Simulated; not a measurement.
# Collinear magnetic orders of MnS2

Aim: find out whether MnS2 carries moments, and which collinear order costs least.

Program: an electronic-structure code. Level of theory: PBEsol with U = 4 eV on Mn d; plane-wave spin-polarised DFT, collinear, default PAW files, self-consistent single point. Results are calculated unless marked as measured.

**1. The structure**

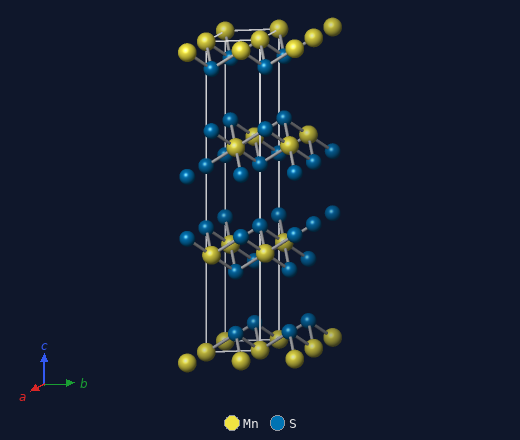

The cell as given, slightly off an axis (manganese yellow, sulfur blue). 2×2×1 cells are drawn. This picture shows the conventional cell, with its axes. Bonds to atoms that aren't drawn are left out. Some periodic images of atoms are drawn too.

**2. Order 1, typed as ferro +**

A self-consistent run from these starting moments shows which magnetic state they lead to.

All moments start parallel, the simplest order.

input.yaml reads:

```yaml
crystal:
  lattice:
    - [1.6810790954, 0.9705714683, 6.5283768419]
    - [-1.6810790954, 0.9705714683, 6.5283768419]
    - [0.0, -1.9411429365, 6.5283768419]
  atoms:
    - { symbol: Mn, position: [0.0, 0.0, 0.0], spin: 4.5 }
    - { symbol: S, position: [0.5999291, 0.5999291, 0.5999291] }
    - { symbol: S, position: [0.4000709, 0.4000709, 0.4000709] }
magnetization:
  spin_polarized: true
kpoints:
  mp_grid: { grid: [10, 10, 10] }
hamiltonian:
  xc: pbesol
  hubbard: { sites: [{ species: Mn, l: d, u_eff: 4.0 }] }
scf:
  occupations: { method: fermi_dirac, width: 0.1 }
checkpoint:
  write: ground.run
  compress: false
  write_wavefunctions: false
  write_every: 100000
```

The run is started by

```sh
> dft run input.yaml --threads 2 --pin off --max-ram 5120MiB --backend cpu --events-out ev --progress --plain --runs-dir out
```

Numbers of over 12 decimals in the logs are rounded to 6 here.

The program printed:

```text
basis.fft_grid_basis auto: the FFT boxes are laid along the combinations [[1, 0, -1], [0, 1, -1], [0, 0, 1]] of the cell's own vectors, 3.362, 3.362 and 6.811 Å long. The dense box has 24×24×48 points. Along the cell's own vectors, as sized, it would have 48×48×48, 4.00 times as many. Of the 12 symmetry operations that the crystal satisfies within crystal.symmetry.tolerance (time reversal apart; of a slab, those that [...]
Mn: projections on atomic orbitals take those of the free atom [Ne] 3s2 3p6 3d5 4s2, of charge +0.00 (hamiltonian.pseudopotentials.projection_atoms); the dataset's partial waves leave at most 9.0e-7 of an orbital's norm unspanned inside its sphere
S: projections on atomic orbitals take those of the free atom [Ne] 3s2 3p4, of charge +0.00 (hamiltonian.pseudopotentials.projection_atoms); the dataset's partial waves leave at most 1.6e-7 of an orbital's norm unspanned inside its sphere
Engine: dft, aarch64-unknown-linux-gnu
Pseudopotentials: kind: paw
Pseudopotential: Mn, paw, valence charge 15, recommended cutoff 420 eV (normal), Mn.paw
Pseudopotential: S, paw, valence charge 6, recommended cutoff 420 eV (normal), S.paw
Functional definition: PBEsol
  exchange = pbesol_x
  correlation = pbesol_c
Crystal: 3 atoms, lattice volume = 63.910 Å³
Basis set: ecut = 420 eV, 1251 PW (Γ), FFT grids on a1−a3, a2−a3, a3
Bands: 20, of which v1, the nominal top of the filled ones, is band 14 counted from 1 (13 counted from 0)
Symmetry: 12 space group operations
Space group: R-3m (ITA 166), of the structure as read, at distance tolerance 4.0e-5 Å
Magnetic group: BNS 166.97 (UNI 1327), of the structure as read, at distance tolerance 4.0e-5 Å
k-points: 116 of 1000
Non-local potential: Mn, projectors of the file, l = 0: 3, l = 1: 2, l = 2: 3, l = 3: 1
Non-local potential: S, projectors of the file, l = 0: 2, l = 1: 2, l = 2: 2
PAW form: soft (Blöchl's): semilocal exchange-correlation on the pseudo side does not see the compensation charge
PAW frozen core: Mn, regenerated for the run's functional, and the local potential with it (the file was generated under x = pbe(κ = 0.804, μ = 0.219515), c = pbe(β = 0.066725))
PAW frozen core: S, regenerated for the run's functional, and the local potential with it (the file was generated under x = pbe(κ = 0.804, μ = 0.219515), c = pbe(β = 0.066725))
PAW one-centre angular grid: Mn, 590 points (default); XC on 64 Gauss nodes
PAW one-centre angular grid: S, 110 points (default); XC on 64 Gauss nodes
Initial density: superposition of atomic densities (chi_scale 0.1, normalization cell, long waves kept (reshape's long-wave potential 0.10 eV rms))
Starting moments: Σ|m| = 4.5 μB on 1 of 3 sites
Initial wavefunctions: pseudopotential atomic-orbital guess
Functional: x = pbesol(κ = 0.804, μ = 0.123457), c = pbesol(β = 0.046)
SCF iter   1: F=—  HF=-5637.431795 eV  |F-HF|=—  |Δ(HF+E_count)|=         —  Δρ=3.78e-2 (↑2.55e-2 ↓3.78e-2)  dr2=2.41e0  dr2_m=4.17e-1  M=3.173 μB ∫|m|=4.563 μB  β_m=0.30  ethr=3.10e-3  ⟨swp⟩=5.9  Hψ=24029  notcnv=0
preconditioner: auto → Kerker (q_TF=auto, 2.363 Å⁻¹)  [metal: Δε(μ)=0.010 eV  Ē_g=10.295 eV  σ=0.100 eV  W_gap=0.02  n_scr=16 (ndim 8)  ℏωp=20.2 eV  f_vac=0.137  D(μ)=1.50/eV (n_scr^D=4)]
spin=Collinear: Kerker preconditioning applied to the charge; magnetization (m = ρ↑ − ρ↓) channel mixes plain (no charge-response kernel on spin).
SCF iter   2: F=—  HF=-5637.617081 eV  |F-HF|=—  |Δ(HF+E_count)|=   1.85e-1  Δρ=2.64e-2 (↑2.64e-2 ↓2.57e-2)  dr2=1.12e0  dr2_m=3.07e-1  M=3.066 μB ∫|m|=4.595 μB  β_m=0.30  ethr=3.10e-3  ⟨swp⟩=2.0  Hψ=7718  notcnv=0  defer=116
SCF iter   3: F=—  HF=-5637.654993 eV  |F-HF|=—  |Δ(HF+E_count)|=   3.79e-2  Δρ=2.04e-2 (↑2.04e-2 ↓1.77e-2)  dr2=4.04e-1  dr2_m=1.84e-1  M=3.035 μB ∫|m|=4.591 μB  β_m=0.30  ethr=3.10e-3  ⟨swp⟩=2.1  Hψ=5877  notcnv=0  defer=116
SCF iter   4: F=—  HF=-5637.680786 eV  |F-HF|=—  |Δ(HF+E_count)|=   2.58e-2  Δρ=1.38e-2 (↑1.22e-2 ↓1.38e-2)  dr2=6.56e-2  dr2_m=9.13e-2  M=3.026 μB ∫|m|=4.595 μB  β_m=0.30  ethr=1.50e-3  ⟨swp⟩=2.7  Hψ=7752  notcnv=0  defer=116
SCF iter   5: F=—  HF=-5637.736628 eV  |F-HF|=—  |Δ(HF+E_count)|=   5.58e-2  Δρ=1.05e-2 (↑1.05e-2 ↓1.02e-2)  dr2=3.43e-2  dr2_m=6.01e-2  M=3.016 μB ∫|m|=4.566 μB  β_m=0.30  ethr=2.43e-4  ⟨swp⟩=1.6  Hψ=5285  notcnv=0  defer=117
SCF iter   6: F=—  HF=-5637.766559 eV  |F-HF|=—  |Δ(HF+E_count)|=   2.99e-2  Δρ=8.13e-3 (↑7.94e-3 ↓8.13e-3)  dr2=7.82e-3  dr2_m=3.66e-2  M=3.013 μB ∫|m|=4.542 μB  β_m=0.30  ethr=1.27e-4  ⟨swp⟩=2.3  Hψ=6712  notcnv=0  defer=118
SCF iter   7: F=—  HF=-5637.791364 eV  |F-HF|=—  |Δ(HF+E_count)|=   2.48e-2  Δρ=6.58e-3 (↑6.58e-3 ↓6.25e-3)  dr2=2.57e-3  dr2_m=2.37e-2  M=3.010 μB ∫|m|=4.523 μB  β_m=0.30  ethr=2.90e-5  ⟨swp⟩=2.4  Hψ=7588  notcnv=0  defer=118
SCF iter   8: F=—  HF=-5637.806174 eV  |F-HF|=—  |Δ(HF+E_count)|=   1.48e-2  Δρ=5.17e-3 (↑5.14e-3 ↓5.17e-3)  dr2=2.68e-4  dr2_m=1.55e-2  M=3.008 μB ∫|m|=4.501 μB  β_m=0.30  ethr=9.52e-6  ⟨swp⟩=2.6  Hψ=8115  notcnv=0  defer=118
SCF iter   9: F=—  HF=-5637.814333 eV  |F-HF|=—  |Δ(HF+E_count)|=   8.16e-3  Δρ=4.43e-3 (↑4.43e-3 ↓4.14e-3)  dr2=1.99e-4  dr2_m=1.07e-2  M=3.007 μB ∫|m|=4.482 μB  β_m=0.30  ethr=9.91e-7  ⟨swp⟩=2.0  Hψ=7689  notcnv=0  defer=118
SCF iter  10: F=—  HF=-5637.819147 eV  |F-HF|=—  |Δ(HF+E_count)|=   4.81e-3  Δρ=3.57e-3 (↑3.57e-3 ↓3.52e-3)  dr2=2.53e-5  dr2_m=7.34e-3  M=3.006 μB ∫|m|=4.465 μB  β_m=0.30  ethr=7.35e-7  ⟨swp⟩=2.3  Hψ=8074  notcnv=0  defer=118
[...]
spin-set hold released at iteration 11 (site moments contracting): the magnetisation degrees of freedom join the quasi-Newton model from the next iteration; the mixer history was flushed
[...]
SCF 1 converged in 21 iterations: F = -5637.828919 eV  dr2 = 3.75e-9
  greatest PAW one-centre occupation: 1.001 electrons in one spin orbital (limit 2), on the Mn atom at site 0 (counted from 0), in its partial waves of l = 1
Symmetry: 4 space group operations
k-points: 282 of 1000
Initial density: read from a saved state, or passed on in memory by an earlier SCF of this step, an earlier step, the calling program or the single point that the run made first
Starting moments: Σ|m| = 4.5 μB on 1 of 3 sites; this step starts from the density that it was given
[...]
preconditioner: auto → none  [metal: Δε(μ)=0.006 eV  Ē_g=10.083 eV  σ=0.100 eV  W_gap=0.01  n_scr=16 (ndim 8)  ℏωp=20.2 eV  f_vac=0.161  D(μ)=0.51/eV (n_scr^D=2)]
[...]
SCF iter   5: F=—  HF=-5637.828919 eV  |F-HF|=—  |Δ(HF+E_count)|=   6.47e-7  Δρ=1.02e-5 (↑1.02e-5 ↓5.17e-6)  dr2=3.50e-8  dr2_m=2.89e-8  M=3.005 μB ∫|m|=4.341 μB  ethr=3.70e-10  ⟨swp⟩=2.6  Hψ=34555  notcnv=0
SCF iter   6: F=-5637.828919 eV  HF=-5637.828919 eV  |F-HF|=1.31e-9  |Δ(HF+E_count)|=   1.84e-8  Δρ=7.02e-7 (↑6.27e-7 ↓7.02e-7)  dr2=1.56e-9  dr2_m=9.07e-11  M=3.005 μB ∫|m|=4.341 μB  ethr=1.30e-10  ⟨swp⟩=1.0  Hψ=30279  notcnv=0
SCF iter   7: F=-5637.828919 eV  HF=-5637.828919 eV  |F-HF|=1.30e-9  |Δ(HF+E_count)|=  2.00e-11  Δρ=7.05e-7 (↑6.28e-7 ↓7.05e-7)  dr2=1.55e-9  dr2_m=9.19e-11  M=3.005 μB ∫|m|=4.341 μB  ethr=5.78e-12  ⟨swp⟩=1.0  Hψ=36525  notcnv=0
SCF 2 converged in 7 iterations: F = -5637.828919 eV  dr2 = 1.55e-9
SCF iter   1: F=—  HF=-5636.202391 eV  |F-HF|=—  |Δ(HF+E_count)|=         —  Δρ=2.87e-2 (↑2.87e-2 ↓2.04e-2)  dr2=2.13e-1  dr2_m=2.01e-1  M=3.005 μB ∫|m|=3.708 μB  ethr=3.70e-6  ⟨swp⟩=1.4  Hψ=90248  notcnv=0
preconditioner: auto → none  [metal: Δε(μ)=0.099 eV  Ē_g=10.081 eV  σ=0.100 eV  W_gap=0.24  n_scr=16 (ndim 8)  ℏωp=20.2 eV  f_vac=0.161  D(μ)=0.52/eV (n_scr^D=2)]
SCF iter   2: F=—  HF=-5637.848650 eV  |F-HF|=—  |Δ(HF+E_count)|=         —  Δρ=6.98e-3 (↑6.50e-3 ↓6.98e-3)  dr2=1.64e-1  dr2_m=2.85e-4  M=3.004 μB ∫|m|=4.254 μB  ethr=3.70e-6  ⟨swp⟩=1.0  Hψ=62717  notcnv=0
SCF iter   3: F=—  HF=-5637.828845 eV  |F-HF|=—  |Δ(HF+E_count)|=   1.98e-2  Δρ=1.45e-3 (↑4.57e-4 ↓1.45e-3)  dr2=2.04e-3  dr2_m=2.31e-4  M=3.005 μB ∫|m|=4.298 μB  ethr=3.70e-6  ⟨swp⟩=1.0  Hψ=35589  notcnv=0
SCF iter   4: F=—  HF=-5637.828918 eV  |F-HF|=—  |Δ(HF+E_count)|=   7.31e-5  Δρ=1.41e-4 (↑1.41e-4 ↓4.85e-5)  dr2=8.21e-6  dr2_m=4.26e-6  M=3.005 μB ∫|m|=4.338 μB  ethr=3.70e-6  ⟨swp⟩=1.0  Hψ=25416  notcnv=0
SCF iter   5: F=—  HF=-5637.828919 eV  |F-HF|=—  |Δ(HF+E_count)|=   9.04e-7  Δρ=1.04e-5 (↑1.04e-5 ↓5.12e-6)  dr2=3.71e-8  dr2_m=2.91e-8  M=3.005 μB ∫|m|=4.341 μB  ethr=3.70e-10  ⟨swp⟩=2.6  Hψ=34346  notcnv=0
SCF iter   6: F=-5637.828919 eV  HF=-5637.828919 eV  |F-HF|=1.44e-9  |Δ(HF+E_count)|=   1.74e-8  Δρ=7.58e-7 (↑6.20e-7 ↓7.58e-7)  dr2=1.70e-9  dr2_m=9.58e-11  M=3.005 μB ∫|m|=4.341 μB  ethr=1.37e-10  ⟨swp⟩=1.1  Hψ=30263  notcnv=0
SCF iter   7: F=-5637.828919 eV  HF=-5637.828919 eV  |F-HF|=1.44e-9  |Δ(HF+E_count)|=  1.91e-11  Δρ=7.59e-7 (↑6.19e-7 ↓7.59e-7)  dr2=1.69e-9  dr2_m=9.66e-11  M=3.005 μB ∫|m|=4.341 μB  ethr=6.31e-12  ⟨swp⟩=1.0  Hψ=36343  notcnv=0
SCF 3 converged in 7 iterations: F = -5637.828919 eV  dr2 = 1.69e-9
an SCF from another whole filling of 1 corrected shell (2 electrons), with 8 of the crystal's symmetry operations given up (282 k-points in place of 116), reached no lower state that the run goes on to. This is no proof of a minimum. Whole fillings of corrected shells: 2 of 2 tried, 0 with no close
SCF converged after 21 iterations
an eigenvalue changed by more than its tolerance at an iteration that met the thresholds in force, so the SCF went on 2 times, its first undamped step at iteration 19: the last check found none over its tolerance
Magnetization: 3.0052 μB (15.0026 up, 11.9974 down)
Absolute magnetization: 4.3400 μB (∫|ρ↑−ρ↓|, with the PAW one-centre terms)
Spin contamination: 0.4245 ħ² per cell (⟨S²⟩ above its minimum at these occupations)
Per-site moments (μB) at R_I (Å): [(3.388346, 0.965325), (-0.242534, 0.965325), (-0.242534, 0.965325)]
Free energy (F): -5637.828919 eV
Harris-Foulkes:  -5637.828919 eV  (|F-HF|=3.26e-9)
Internal energy: -5637.809708 eV  (E = F + TS)
E sigma→0 (E₀):  -5637.819314 eV
Entropy (-TS):   -0.019211 eV (-6.404 meV/atom)
Fermi energy:    6.017067 eV
--- Per-component energies (eV) ---
  E_band       = -394.050612
  E_kinetic    = 513.963091
  E_local      = -4051.051916  (includes V_loc(G=0)·N_el)
  E_nonlocal   = 302.279327
  E_hartree    = 1735.971515
  E_xc         = -304.131483
  E_vxc        = -318.451343  (∫ρ·V_xc dr)
  E_hubbard    = 2.021222  (on-site DFT+U / exact-exchange correction)
  E_vhub       = -6.725194  (the Hubbard potential's part of the band-sum identity)
  E_paw        = -2438.429112  (= ΣΔE_a)
  E_vpaw       = -306.011667  (= ΣTr[D̂ρ^β])
  E_aug_tail   = -0.000006  (compensation charges beyond the density's cutoff)
  E_ewald      = -1398.725894
  E_core_change = 0.293549  (= ΣΔE_core)
  E_smearing   = -0.019211  (= −TS)
  E_closure    = 0.000000  (closes the sum)
  Σ components = -5637.828919   (vs F -5637.828919, Δ=0.00e0)
Occupation matrices written to <dir>
```

Run time: 3.2 min. Hardware: 2 threads of Arm Neoverse V2, shared host; peak memory 1.7 GiB; 6.4 min of CPU time.

Reading the cycles: dr2 is the Hartree energy of the density residual (eV), the measure of convergence; HF is the Harris–Foulkes estimate of the energy, which meets the free energy F at convergence.

Site moment by atom:

```tsv
atom	site moment (μB)
Mn1	3.39
S2	-0.24
S3	-0.24
```

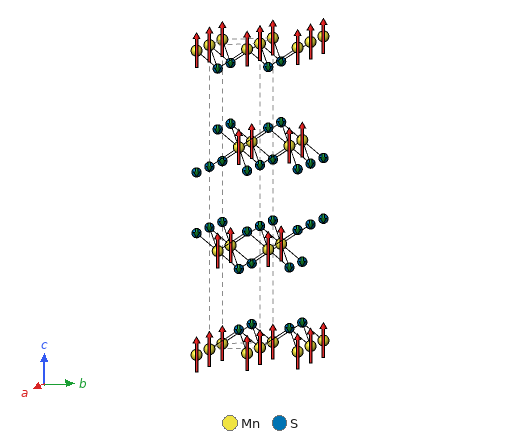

Site moment as arrows, the longest 3.39 μB. Up and down stand for the sign. Arrows give size and sign along the axis of quantisation, drawn up and down the page. Each arrow also spans its atom, so small moments look longer than they are. The two directions have two colours. Bonds to atoms that aren't drawn are left out. 2×2×1 conventional cells are drawn. Some periodic images of atoms are drawn too.

The run ends ferromagnetic, with moments up to 3.39 μB.

**3. Run 2 (antiferro q=(0,0,1/2) +−)**

Wavevectors q are in fractions of the reciprocal vectors of the first cell as typed.

Opposed moments come next; the k mesh has the same density, so that energies compare.

The shells start from the occupation matrices of the lowest run so far, in the hope that the orders share one orbital state.

This order needs a doubled cell of 6 atoms.

input.yaml reads:

```yaml
crystal:
  lattice:
    - [1.6810790954, 0.9705714683, 6.5283768419]
    - [-1.6810790954, 0.9705714683, 6.5283768419]
    - [0.0, -3.882285873, 13.0567536838]
  atoms:
    - { symbol: Mn, position: [0.0, 0.0, 0.0], spin: 4.5 }
    - { symbol: Mn, position: [0.0, 0.0, 0.5], spin: -4.5 }
    - { symbol: S, position: [0.5999291, 0.5999291, 0.29996455] }
    - { symbol: S, position: [0.5999291, 0.5999291, 0.79996455] }
    - { symbol: S, position: [0.4000709, 0.4000709, 0.20003545] }
    - { symbol: S, position: [0.4000709, 0.4000709, 0.70003545] }
magnetization:
  spin_polarized: true
kpoints:
  mp_grid: { grid: [10, 10, 5] }
hamiltonian:
  xc: pbesol
  hubbard:
    occupation_matrices:
      a0_more:
        matrix:
          - [0.9904, 0.0, 0.0, 0.0, 0.0]
          - [0.0, 0.8428, 0.0, 0.0, -0.1019]
          - [0.0, 0.0, 0.8428, -0.1019, 0.0]
          - [0.0, 0.0, -0.1019, 0.9222, 0.0]
          - [0.0, -0.1019, 0.0, 0.0, 0.9222]
      a0_less:
        matrix:
          - [0.0642, 0.0, 0.0, 0.0, 0.0]
          - [0.0, 0.242, 0.0, 0.0, 0.1209]
          - [0.0, 0.0, 0.242, 0.1209, 0.0]
          - [0.0, 0.0, 0.1209, 0.1577, 0.0]
          - [0.0, 0.1209, 0.0, 0.0, 0.1577]
    sites:
      - { site: 0, l: d, u_eff: 4.0, starting_ns: [{ spin: up, occupation_matrix: a0_more }, { spin: down, occupation_matrix: a0_less }] }
      - { site: 1, l: d, u_eff: 4.0, starting_ns: [{ spin: up, occupation_matrix: a0_less }, { spin: down, occupation_matrix: a0_more }] }
scf:
  occupations: { method: fermi_dirac, width: 0.1 }
  lower_state_search: "off"
checkpoint:
  write: ground.run
  compress: false
  write_wavefunctions: false
  write_every: 100000
```

The program printed:

```text
[...]
Crystal: 6 atoms, lattice volume = 127.821 Å³
Basis set: ecut = 420 eV, 2491 PW (Γ), FFT grids on a1−a2, a2, −a1−a2+a3
Bands: 38, of which v1, the nominal top of the filled ones, is band 27 counted from 1 (26 counted from 0)
[... 1 set-up line as in the run before ...]
[...]
k-points: 141 of 500
[...]
Starting moments: Σ|m| = 9 μB on 2 of 6 sites
Starting magnetic order: antiferromagnet; a translation exchanges its spin sublattices: spin-degenerate at every k-point
[...]
SCF iter   1: F=—  HF=-11275.394941 eV  |F-HF|=—  |Δ(HF+E_count)|=         —  Δρ=3.96e-2 (↑3.96e-2 ↓3.96e-2)  dr2=5.89e0  dr2_m=1.33e0  M=0.000 μB ∫|m|=8.153 μB  β_m=0.30  ethr=3.10e-3  ⟨swp⟩=7.7  Hψ=25322  notcnv=0  defer=42
[...]
SCF iter  17: F=-11275.479922 eV  HF=-11275.479922 eV  |F-HF|=1.11e-8  |Δ(HF+E_count)|=   6.03e-8  Δρ=8.71e-7 (↑8.71e-7 ↓8.71e-7)  dr2=4.93e-9  dr2_m=2.54e-10  M=0.000 μB ∫|m|=8.145 μB  ethr=1.85e-10  ⟨swp⟩=2.2  Hψ=9465  notcnv=0
SCF 1 converged in 17 iterations: F = -11275.479922 eV  dr2 = 4.93e-9
[...]
SCF converged after 17 iterations
Magnetization: 0.0000 μB (27.0000 up, 27.0000 down)
Absolute magnetization: 8.1419 μB (∫|ρ↑−ρ↓|, with the PAW one-centre terms)
[...]
Per-site moments (μB) at R_I (Å): [(3.292849, 0.965325), (-3.292849, 0.965325), (0.072690, 0.965325), (-0.072690, 0.965325), (-0.072690, 0.965325), (0.072690, 0.965325)]
Free energy (F): -11275.479922 eV
[...]
Internal energy: -11275.439789 eV  (E = F + TS)
E sigma→0 (E₀):  -11275.459855 eV
Entropy (-TS):   -0.040133 eV (-6.689 meV/atom)
Fermi energy:    5.903657 eV
[...]
--- Specified on-site occupations, and those of the state reported ---
  electrons in the specified blocks: 10.7680 specified, 10.7962 found
  site 1 (l=d) ↑: largest change of an orbital's occupation 0.0297; electrons 0.8636 specified, 0.9113 found; spectral distance 0.0334
  site 0 (l=d) ↓: largest change of an orbital's occupation 0.0297; electrons 0.8636 specified, 0.9113 found; spectral distance 0.0334
[...]
Occupation matrices written to <dir>
```

It took 27 s on 2 threads; peak memory 1.2 GiB; 54 s of CPU time.

Site moment by atom:

```tsv
atom	site moment (μB)
Mn1	3.29
Mn2	-3.29
S3	0.07
S4	-0.07
S5	-0.07
S6	0.07
```

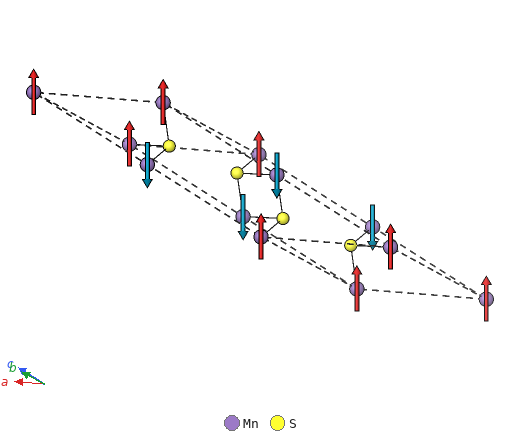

Site moment as arrows, the longest 3.29 μB. Up and down stand for the sign. Arrows give size and sign along the axis of quantisation, drawn up and down the page. The two directions have two colours. Bonds to atoms that aren't drawn are left out. Some periodic images of atoms are drawn too.

The run ends antiferromagnetic, with moments up to 3.29 μB, 29.7 meV an atom above the first run in free energy.

**4. Ranking**

Lowest of the starts tried; no proof of the ground state. Ranking, by row:

```tsv
typed order	final state	order kept	energy over the lowest (meV an atom)	energy (meV a magnetic atom)	largest moment (μB)	net moment (μB a cell)	atoms
ferro +	ferromagnetic	yes	0	0	3.388	3.005	3
antiferro q=(0,0,1/2) +-	antiferromagnetic	yes	29.65	88.96	3.293	0	6
```

**5. Results**

- lowest state found: ferromagnetic (typed ferro +)
- largest site moment in that state: 3.39 μB
- net moment a cell in that state: 3.01 μB
- next state: antiferromagnetic, 89.0 meV a magnetic atom higher

In words: Of the runs that finished, the ferromagnetic state from the start «ferro +» lies lowest, with moments up to 3.39 μB, 89 meV a magnetic atom below the next, an antiferromagnetic state. The moments on Mn change by no more than 3 % between the orders, so they keep their size.

What this leaves open: Only free energies at a smearing of 0.1 eV are compared; with states at the Fermi level the differences shift at zero width. Only 2 distinct collinear end states were compared; further patterns, canted and longer-period orders are not in the ranking. The cell is a computed entry of a database, at its computed volume; whether it is the phase that this substance takes at low temperature was not checked, so the results belong to this structure alone.

[Logs and program files are shortened in this print: banners, set-up blocks, solver, clock and traceback lines can be left out without a mark of their own.]

[Logs are printed without paths, hosts, clocks, repeated set-up lines and the standing remarks that a program may print on its own settings, such as how far it seeks lower states.]

[Hosts, paths, dates, database ids (printed as entryN), source tags and the programs' standing remarks are cut or masked in the printed files.]

[Where a cell is said to come from a database of computed structures, the database is the Materials Project.]
